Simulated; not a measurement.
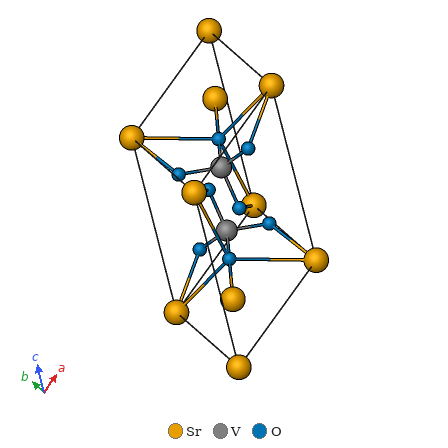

System: Sr₃V₂O₈, space group R-3m (No. 166). The picture shows the cell.

Starting cell:
```
CELL_PARAMETERS angstrom
2.80446 1.61916 6.70637
-2.80446 1.61916 6.70637
0.00000 -3.23832 6.70637
ATOMIC_POSITIONS crystal
Sr 0.79804 0.79804 0.79804
Sr 0.20196 0.20196 0.20196
Sr 0.00000 0.00000 0.00000
V 0.59394 0.59394 0.59394
V 0.40606 0.40606 0.40606
O 0.73113 0.23342 0.73113
O 0.23342 0.73113 0.73113
O 0.73113 0.73113 0.23342
O 0.26887 0.76658 0.26887
O 0.76658 0.26887 0.26887
O 0.32194 0.32194 0.32194
O 0.67806 0.67806 0.67806
O 0.26887 0.26887 0.76658
```

Computed with an electronic-structure code: Born effective charges by linear response at the zone centre, in units of the proton charge, Cartesian axes of the given cell; DFT, r2SCAN, plane waves, PAW. Level: r2SCAN, no spin polarisation.

- periodic directions: 3
- potentials: PAW
- wave cutoff: 500 eV
- k mesh: 4×4×4

Predict the mean Born effective charge of each atom. The cases: Sr 1; Sr 2; Sr 3; V 1; V 2; O 1; O 2; O 3; O 4; O 5; O 6; O 7; O 8.

V 1 and V 2 share the largest size, 3.39 e, and the charges add up to 0.00 e. O 6 and O 7 are equally anisotropic; for O 6: its diagonal components run from −3.34 to −0.99 e.

```tsv
atom	mean Born effective charge (e)	Born charge xx (e)	Born charge zz (e)
Sr 1	2.87	2.614	3.375
Sr 2	2.87	2.614	3.375
Sr 3	2.57	2.783	2.154
V 1	3.39	3.344	3.485
V 2	3.39	3.344	3.485
O 1	-1.92	-2.570	-1.534
O 2	-1.92	-2.570	-1.534
O 3	-1.92	-1.220	-1.534
O 4	-1.92	-2.570	-1.534
O 5	-1.92	-2.570	-1.534
O 6	-1.77	-0.989	-3.336
O 7	-1.77	-0.989	-3.336
O 8	-1.92	-1.220	-1.534
```

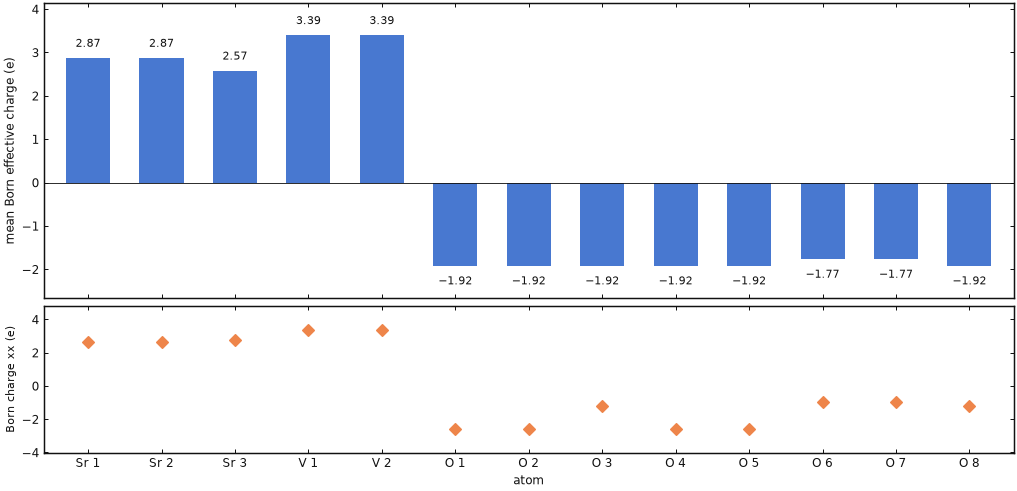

Keep in mind: empty bands loosely converged; reference bands not vouched for.

Cost: the run behind this (13 atoms in its input) needed 1.7 min of wall time on one NVIDIA H100 GPU, with 2 threads of AMD EPYC 7R13 (Zen 3). The host was shared, and the program was a development build.
